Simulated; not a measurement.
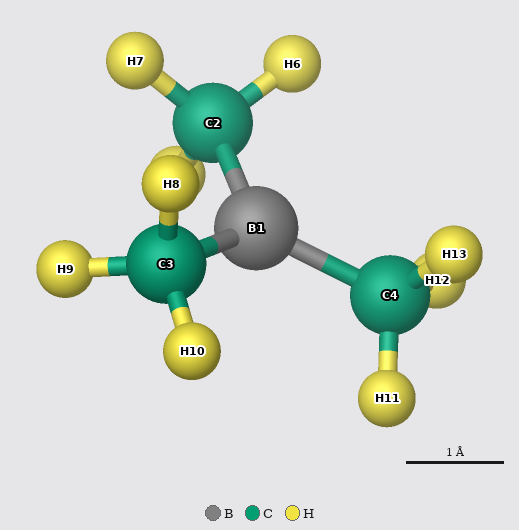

The structure as given in the input (ball-and-stick view, seen at a tilt; atoms are numbered from 1 in the order of the input).

**Frequency calculation of C3H9B**

- system: C3H9B
- method: RKS PBE0-D4/def2-TZVP

The geometry comes from this level: PBE0-D4/def2-TZVP. Figures and captions count atoms from 1; the log counts them from 0 in places.

What the program printed
```
Functional definition: PBE0
  name "PBE0"
  cite "Adamo & Barone, J. Chem. Phys. 110, 6158 (1999) doi:10.1063/1.478522"
  cite "Perdew, Burke & Ernzerhof, Phys. Rev. Lett. 77, 3865 (1996) doi:10.1103/PhysRevLett.77.3865"
  parent pbe
  parameter a = 0.25
  parameter kappa = 0.804
  parameter beta = 0.06672455060314922
  exchange = (1 - a)*pbe_x(kappa = kappa, mu = beta*pi^2/3) + a*exact_x
  correlation = pbe_c(beta = beta)
1105 factors; their error is unknown
mean field evaluation 1: about -3918.3222 eV, gradient 7.5e1 eV
mean field evaluation 2: about -3915.4336 eV, gradient 7.7e1 eV
mean field evaluation 4: about -3931.0526 eV, gradient 2.6e0 eV
mean field evaluation 8: about -3931.0707 eV, gradient 1.1e-2 eV
mean field evaluation 16: about -3931.0534 eV, gradient 3.8e-5 eV
mean field -3931.05342512 eV, -144.4635488094 hartree, gradient 3.8e-5 eV, S^2 0.000000; 0 other end points of the search recorded, 0 dependent functions left out
the calculation of the forces begins
reference -3931.05345745 eV, -144.4635499977 hartree; 16, 16 occupied and 162, 162 virtual orbitals, 1105 factors
these checks for a lower state are left out or cut short: stability, starts, cluster_reference, orbital_swaps, neighbouring_geometries, increment
1105 factors; their error is unknown
mean field -3931.05332104 eV, -144.4635449847 hartree, gradient 2.8e-6 eV, S^2 0.000000; 0 other end points of the search recorded, 0 dependent functions left out
[... from here on the field's lines of each further geometry are left out, up to the last ...]
the calculation of the forces begins
reference -3931.05345456 eV, -144.4635498912 hartree; 16, 16 occupied and 162, 162 virtual orbitals, 1105 factors
these checks for a lower state are left out or cut short: stability, starts, cluster_reference, orbital_swaps, neighbouring_geometries, increment
1105 factors; their error is unknown
mean field -3931.05340572 eV, -144.4635480966 hartree, gradient 2.8e-6 eV, S^2 0.000000; 0 other end points of the search recorded, 0 dependent functions left out
the calculation of the forces begins
reference -3931.05343806 eV, -144.4635492849 hartree; 16, 16 occupied and 162, 162 virtual orbitals, 1105 factors
Total energy: -3931.22171378 eV, -144.4697333037 hartree
Atom 0 at    -1.476618    -0.862964     0.325445 Å, force     0.001823     0.000255     0.000144 eV/Å
Atom 1 at    -0.282546    -1.746121    -0.177781 Å, force     0.001490    -0.001740     0.000902 eV/Å
Atom 2 at    -2.548703    -0.351787    -0.699903 Å, force    -0.000030     0.001944     0.000241 eV/Å
Atom 3 at    -1.577868    -0.469258     1.840191 Å, force    -0.001646     0.004030     0.001117 eV/Å
Atom 4 at    -0.540749    -2.786557     0.072216 Å, force     0.000584     0.002430    -0.001231 eV/Å
Atom 5 at     0.654489    -1.546408     0.350430 Å, force    -0.002472    -0.000593    -0.001663 eV/Å
Atom 6 at    -0.106467    -1.715703    -1.255566 Å, force    -0.000302    -0.000246     0.001892 eV/Å
Atom 7 at    -2.080511     0.445760    -1.294732 Å, force    -0.001051    -0.001478     0.000251 eV/Å
Atom 8 at    -2.821769    -1.122692    -1.428109 Å, force    -0.000127     0.000177     0.000443 eV/Å
Atom 9 at    -3.458215     0.061195    -0.258667 Å, force     0.000929    -0.000717    -0.000886 eV/Å
Atom 10 at    -2.602282    -0.510090     2.222471 Å, force     0.003695    -0.000019    -0.000697 eV/Å
Atom 11 at    -0.919702    -1.030083     2.507678 Å, force    -0.001402     0.000876    -0.000766 eV/Å
Atom 12 at    -1.283658     0.588471     1.915691 Å, force    -0.001490    -0.004920     0.000253 eV/Å
Dipole moment:     0.005976     0.007341    -0.004857 e Å
Vibrations: 38.26 74.89 126.10 307.08 308.88 348.84 634.84 655.75 711.63 821.87 866.31 874.56 980.67 1180.85 1182.56 1310.81 1324.35 1327.32 1437.19 1438.67 1445.99 1456.75 1464.58 1471.62 3012.79 3014.64 3019.57 3082.11 3083.47 3084.96 3123.52 3125.99 3126.63 cm⁻¹, zero-point energy 3.066380 eV
```

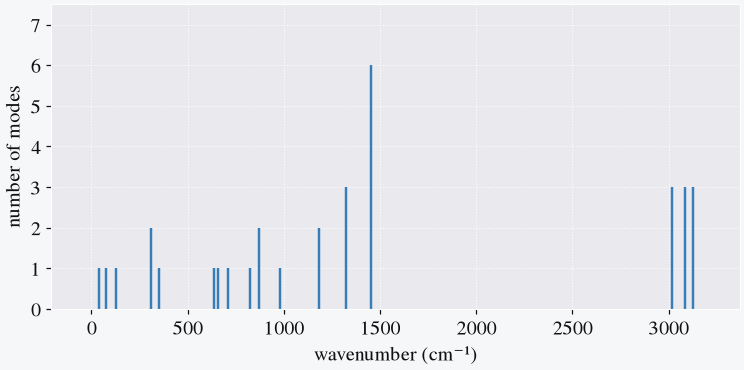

Harmonic vibrational wavenumbers from the force constants; neighbouring modes closer than 14 cm⁻¹ are counted in one stick. 33 modes from 38 to 3127 cm⁻¹, none imaginary.

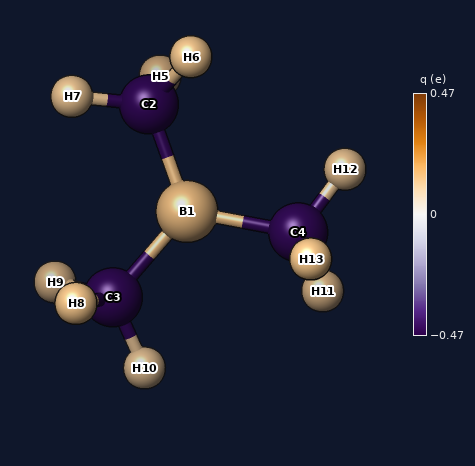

Mulliken charges, as the colour of each atom (ball-and-stick view, seen on its broad side; atoms are numbered from 1 in the order of the input). By element: B +0.15, C −0.45 and H +0.12 to +0.14 e.

This output came from the following input.

Input
```yaml
crystal:
  periodic: [false, false, false]
  atoms:
    - {symbol: B, position_ang: [-1.476618, -0.862964, 0.325445]}
    - {symbol: C, position_ang: [-0.282546, -1.746121, -0.177781]}
    - {symbol: C, position_ang: [-2.548703, -0.351787, -0.699903]}
    - {symbol: C, position_ang: [-1.577868, -0.469258, 1.840191]}
    - {symbol: H, position_ang: [-0.540749, -2.786557, 0.072216]}
    - {symbol: H, position_ang: [0.654489, -1.546408, 0.350430]}
    - {symbol: H, position_ang: [-0.106467, -1.715703, -1.255566]}
    - {symbol: H, position_ang: [-2.080511, 0.445760, -1.294732]}
    - {symbol: H, position_ang: [-2.821769, -1.122692, -1.428109]}
    - {symbol: H, position_ang: [-3.458215, 0.061195, -0.258667]}
    - {symbol: H, position_ang: [-2.602282, -0.510090, 2.222471]}
    - {symbol: H, position_ang: [-0.919702, -1.030083, 2.507678]}
    - {symbol: H, position_ang: [-1.283658, 0.588471, 1.915691]}
basis:
  gaussian: {orbitals: def2-TZVP}
hamiltonian: {xc: pbe0, dispersion: d4}
phonons: {temperatures: {t_min: 298.15, t_max: 900, t_step: 200}}
```

Launched with:
```bash
dft run in.yaml --threads 4 --pin off --events-out ev --progress --plain --max-ram 66560MiB --backend cuda --devices 0, --max-vram 37GiB
```

Key numbers

```csv
quantity,value
outcome,converged
total energy,−3931.2217 eV
mean-field energy,−3931.0535 eV
dispersion energy,−0.1683 eV
largest force (length of the vector),0.005 eV/Å
dipole moment,0.05 D
hardware,"4 CPU threads and a GPU, shared host"
wall time,85 s (CPU time 1.7 min)
peak memory,1.1 GiB
```

Hardware used: one NVIDIA H100 GPU, with 4 threads of AMD EPYC 7R13. The machine and GPU were shared with other jobs. The program was a development build.
